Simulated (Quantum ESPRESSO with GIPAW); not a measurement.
# How 11B shifts follow the surroundings

All values are calculated: GIPAW with PBEsol, plane-wave PAW files from pslibrary 1.0.0 recipes, without spin-orbit coupling (Quantum ESPRESSO with GIPAW, a patched development version). Shifts follow from reference lines fitted to measured solids with this functional and these files. 11B: δ = (95.8 − σ), zero at BF3.Et2O, fitted to 4 measured values, from BN, Ca(BH4)2 and LiBH4, with a scatter of 2.2 ppm r.m.s., with σ taken with the shape term of a sphere. Kinds of site that fitted badly were split off after the misses were seen, so the scatter is that of the points kept. Spans are on the shift scale, from tensors without the shape term.

Some cells are computed entries of the Materials Project and may be hypothetical forms.

One B site from each crystal (a cation's neighbours lie within 1.2 to 1.3 times its shortest bond, with room for larger anions, an anion's are the cations that count it, and covalent partners count by their radii):

```csv
crystal,space group,surroundings,neighbours,mean bond (Å),δ_iso (ppm),span (ppm)
BN,R3m,BN3,3,1.445,28.1,37.4
BaZnBO3F,P-6,BO3,3,1.385,22.0,1.5
B5H9,I4mm,BH3B3,6,1.526,-16.9,35.6
Ca(BH4)2,P4_2/m,BH4,4,1.232,-30.5,10.8
LiBH4,Pnma,BH4,4,1.231,-45.0,6.0
CsB3H8,Cmcm,BH3B2,5,1.455,-50.8,22.2
```

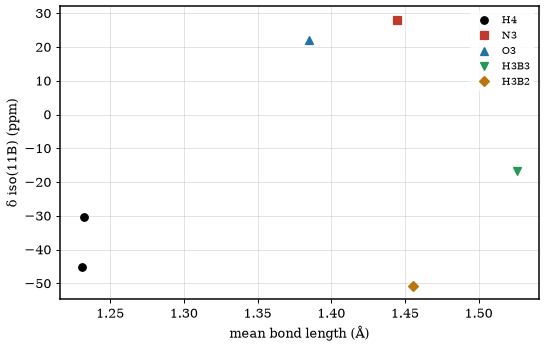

δ_iso against mean bond length, by kind of first shell.

Ranges by kind of site: H4: -45.0 to -30.5 ppm (2 sites).

Q: What do these two sites give?

```csv
crystal,space group,surroundings,neighbours,mean bond (Å)
LiYB4H16,P-42m,BH4,4,1.235
KBH4,P4_2/nmc,BH4,4,1.234
```

Calculated:

| crystal | space group | surroundings | neighbours | mean bond (Å) | δ_iso (ppm) | span (ppm) |
| --- | --- | --- | --- | --- | --- | --- |
| LiYB4H16 | P-42m | BH4 | 4 | 1.235 | -27.2 | 37.8 |
| KBH4 | P4_2/nmc | BH4 | 4 | 1.234 | -39.5 | 0.3 |

LiYB4H16 (P-42m) lies 3.3 ppm outside the range of the 2 listed sites of the same kind. KBH4 (P4_2/nmc) lies inside the range of the 2 listed sites of the same kind.

Measured cost of this study's runs, whether or not they are used above (PBEsol), on shared hosts:

| program | run | formula | atoms | k-mesh | cutoff | hardware | runs | wall time |
| --- | --- | --- | --- | --- | --- | --- | --- | --- |
| Quantum ESPRESSO's pw.x | SCF | B5H9 | 14 | 4×4×4 | 55 Ry | 4 MPI ranks of Intel Xeon Platinum 8175M at 2.50GHz (Skylake/Cascade Lake) | 1 | 35 s |
| Quantum ESPRESSO's gipaw.x | NMR shieldings | B5H9 | 14 | 4×4×4 | 55 Ry | 4 MPI ranks of Intel Xeon Platinum 8175M at 2.50GHz (Skylake/Cascade Lake) | 1 | 3 min |
| Quantum ESPRESSO's pw.x | SCF | CaB2H8; BaZnBO3F; BAs | 4 to 22 | 3×3×4 to 12×12×6 | 55 Ry | 4 MPI ranks of Arm Neoverse V1 | 3 | 21 to 58 s each |
| Quantum ESPRESSO's gipaw.x | NMR shieldings | various | 4 to 22 | 3×3×2 to 12×12×6 | 55 Ry to 75 Ry | 4 MPI ranks of Arm Neoverse V1 | 5 | 2.2 to 8.5 min each |
| Quantum ESPRESSO's pw.x | SCF | BN; CsB3H8; LiBH4 | 2 to 24 | 3×3×2 to 9×9×9 | 55 Ry | 4 MPI ranks of Arm Neoverse V2 | 3 | 6 to 29 s each |
| Quantum ESPRESSO's gipaw.x | NMR shieldings | BN; CsB3H8; LiBH4 | 2 to 24 | 3×3×2 to 9×9×9 | 55 Ry | 4 MPI ranks of Arm Neoverse V2 | 3 | 47 s to 5.7 min each |
| Quantum ESPRESSO's pw.x | SCF | LiYB4H16 | 22 | 3×3×3 | 55 Ry | 4 MPI ranks of AMD EPYC 9R45 (Zen 5) | 1 | 15 s |
| Quantum ESPRESSO's gipaw.x | NMR shieldings | LiYB4H16 | 22 | 3×3×3 | 55 Ry | 4 MPI ranks of AMD EPYC 9R45 (Zen 5) | 1 | 91 s |
| Quantum ESPRESSO | SCF | NaBF4; KBH4 | 12 | 3×3×2 to 5×5×3 | 55 Ry to 75 Ry | 4 MPI ranks of Arm Neoverse V1 | 2 | 18 to 34 s each |

Each time is that of one step. Some steps read the files of earlier runs, which need not all be listed here.

[Logs are printed without paths, hosts, clocks, repeated set-up lines and the standing remarks that a program may print on its own settings, such as how far it seeks lower states.]

[Hosts, paths, dates, database ids (printed as entryN), source tags and the programs' standing remarks are cut or masked in the printed files.]

[This study's Quantum ESPRESSO runs used a patched development version (8.0dev).]
